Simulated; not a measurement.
**Single-point calculation of Sc$_{3}$Cu$_{3}$C (part 1 of 2)**

The run: single-point calculation of Sc$_{3}$Cu$_{3}$C (slab, 7 atoms in the cell). Method and program: DFT PBEsol, scalar-relativistic, plane waves, PAW, spin-polarised.

The structure derives from an entry of the Crystallography Open Database. Figures and captions count atoms from 1; the log counts them from 0 in places.

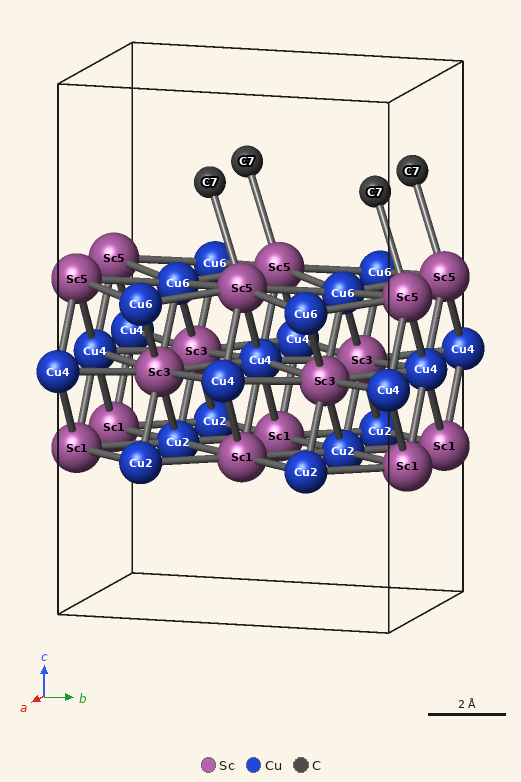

Fig. 1: The structure as given in the input (ball-and-stick view of the 2 × 2 repeat of the cell, with the vacuum cut short, seen slightly off an axis; atoms are numbered from 1 in the order of the input).

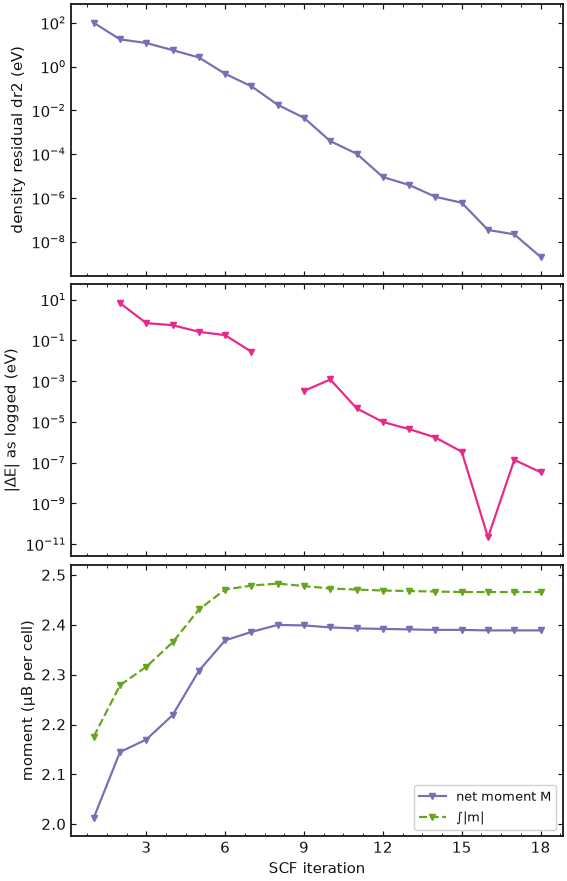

Fig. 2: Convergence of the self-consistent field: density residual dr2, size of the energy change and magnetic moment against the SCF iteration. The residual falls at every step. The net moment goes from 2.0 to 2.4 μB per cell.

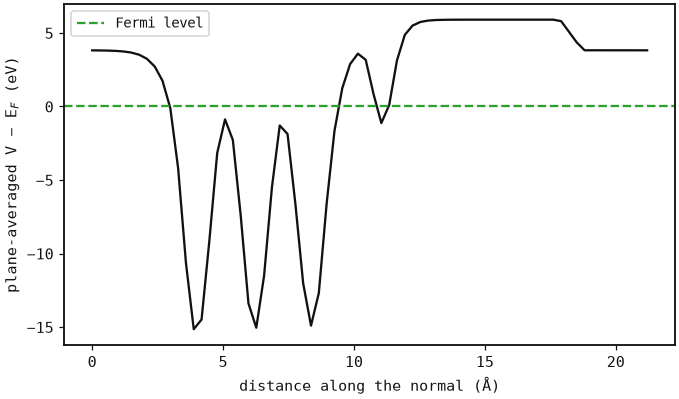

Fig. 3: Plane average of the electrostatic potential energy of an electron across the cell, from the Fermi level. The vacuum level lies 5.91 eV above the Fermi level on the upper side and 3.82 eV on the lower.

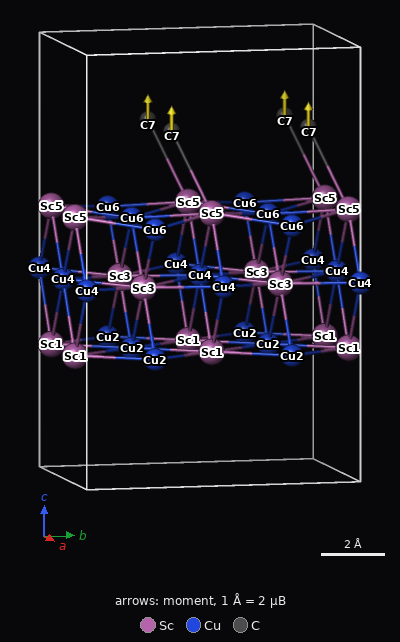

Fig. 4: Magnetic moments of the sites as yellow arrows (ball-and-stick view of the 2 × 2 repeat of the cell, with the vacuum cut short, seen slightly off an axis; atoms are numbered from 1 in the order of the input); small moments hardly show. The run is collinear, so the axis drawn is arbitrary. Site moments: C7 (1.68 μB); Sc5 (0.07 μB). They are counted near the atoms and needn't add up to the moment of the cell.

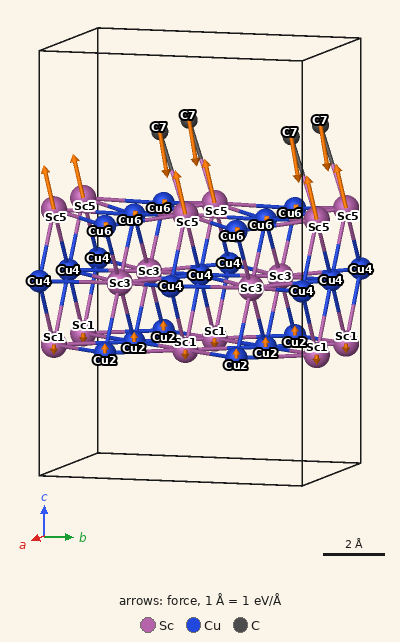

Fig. 5: Forces on the atoms as orange arrows (ball-and-stick view of the 2 × 2 repeat of the cell, with the vacuum cut short, seen slightly off an axis; atoms are numbered from 1 in the order of the input); the smallest are left out. The largest act on C7 (1.55 eV/Å); Sc5 (1.50 eV/Å). The geometry is not a stationary point of this energy.

The input that produced these results follows, with the program's output.

### Input
```yaml
crystal:
  lattice:
    - [3.2093868944, 0.0, 0.0]
    - [0.0, 4.538758473, 0.0]
    - [0.0, 0.0, 21.4956263367]
  atoms:
    - { symbol: Sc, position: [0.5, 0.0, 0.1860843661] }
    - { symbol: Cu, position: [0.0, 0.5, 0.1860843661] }
    - { symbol: Sc, position: [0.5, 0.5, 0.2858943011] }
    - { symbol: Cu, position: [0.0, 0.0, 0.2930883129] }
    - { symbol: Sc, position: [0.5, 0.0, 0.3952258103] }
    - { symbol: Cu, position: [0.0, 0.5, 0.3821727578] }
    - { symbol: C, position: [1.25, 0.75, 0.5166458592], spin: 2.0 }
basis:
  ecutwfc: 420
kpoints:
  mp_grid: { grid: [8, 6, 1] }
hamiltonian:
  xc: pbesol
scf:
  occupations: { method: gaussian, width: 0.1 }
output:
  forces: true
  eigenvalues: true
  populations: true
magnetization:
  spin_polarized: true
efield:
  axis: 3
  dipole_correction: true
  ramp_width: 0.04
```

Command:
```bash
dft run input.yaml --threads 1 --pin off --max-ram 3072MiB --backend cpu --events-out ev --progress --plain --runs-dir out
```

### Log
```
Engine: dft, x86_64-unknown-linux-gnu
Pseudopotentials: kind: paw
Pseudopotential: Sc, paw, valence charge 11, recommended cutoff 420 eV (normal), Sc.paw
Pseudopotential: Cu, paw, valence charge 19, recommended cutoff 420 eV (normal), Cu.paw
Pseudopotential: C, paw, valence charge 4, recommended cutoff 420 eV (normal), C.paw
Functional definition: PBEsol
  exchange = pbesol_x
  correlation = pbesol_c
Crystal: 7 atoms, lattice volume = 313.119 Å³
Basis set: ecut = 420 eV, 6139 PW (Γ), exchange–correlation on 48×64×288 points (8 copies of the dense FFT grid, shifted against one another)
Bands: 58, of which v1, the nominal top of the filled ones, is band 47 counted from 1 (46 counted from 0)
Symmetry: 1 space group operations
k-points: 26 of 48 (time reversal used)
Non-local potential: Sc, projectors of the file, l = 0: 3, l = 1: 2, l = 2: 3, l = 3: 1
Non-local potential: Cu, projectors of the file, l = 0: 3, l = 1: 2, l = 2: 3, l = 3: 1
Non-local potential: C, projectors of the file, l = 0: 2, l = 1: 2, l = 2: 1
PAW form: soft (Blöchl's): semilocal exchange-correlation on the pseudo side does not see the compensation charge
PAW frozen core: Sc, regenerated for the run's functional, and the local potential with it (the file was generated under x = pbe(κ = 0.804, μ = 0.2195149727645171), c = pbe(β = 0.06672455060314922))
PAW frozen core: Cu, regenerated for the run's functional, and the local potential with it (the file was generated under x = pbe(κ = 0.804, μ = 0.2195149727645171), c = pbe(β = 0.06672455060314922))
PAW frozen core: C, regenerated for the run's functional, and the local potential with it (the file was generated under x = pbe(κ = 0.804, μ = 0.2195149727645171), c = pbe(β = 0.06672455060314922))
PAW one-centre angular grid: Sc, 590 points (default); XC on 64 Gauss nodes
PAW one-centre angular grid: Cu, 590 points (default); XC on 64 Gauss nodes
PAW one-centre angular grid: C, 110 points (default); XC on 64 Gauss nodes
Initial density: superposition of atomic densities (neutral atoms: chi_scale 0, normalization atom)
Starting moments: Σ|m| = 2 μB on 1 of 7 sites
Initial wavefunctions: pseudopotential atomic-orbital guess
Functional: x = pbesol(κ = 0.804, μ = 0.12345679012345678), c = pbesol(β = 0.046)
```

Cost: the PBEsol single point behind this (7 atoms in its input) needed 5.8 min on one thread of Intel Xeon at 2.5 GHz (Skylake/Cascade Lake), with a peak memory of 0.96 GiB. The host was shared, so the time is rough. The program was a development build.
